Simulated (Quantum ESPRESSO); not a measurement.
# How the atoms sit in ScS

ScS, cubic, space group Fm3̄m (No. 225), with a = 5.219 Å. The picture shows the structure after relaxing cell and atoms with PBE in Quantum ESPRESSO.

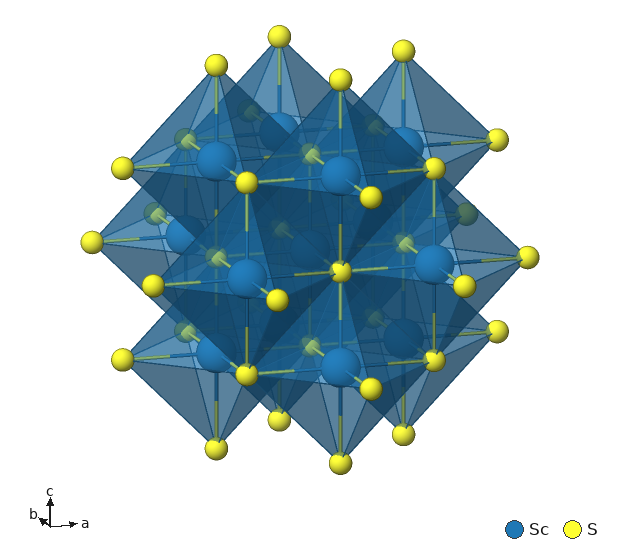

The Sc atoms sit inside the shaded polyhedra. The frame is the conventional cell. Atoms beyond the cell are drawn where they complete the neighbours of those inside.

Each Sc has six S neighbours, 2.61 Å away, at the corners of a regular octahedron. The ScS₆ octahedra share edges and corners with one another. Each S is bound to six Sc. Taken together, the bonds run through the whole crystal in three dimensions.

The conventional cell holds 4 formula units in 142.1 Å³, which makes a density of 3.60 g/cm³.

Measured cost: 26 s on 4 MPI ranks of Arm Neoverse V2, shared host (Quantum ESPRESSO's pw.x, cell relaxation, PBE, ScS, 2 atoms, k-mesh 10×10×10, cutoff 884.4 eV).

[This study's Quantum ESPRESSO runs used version 7.5.]
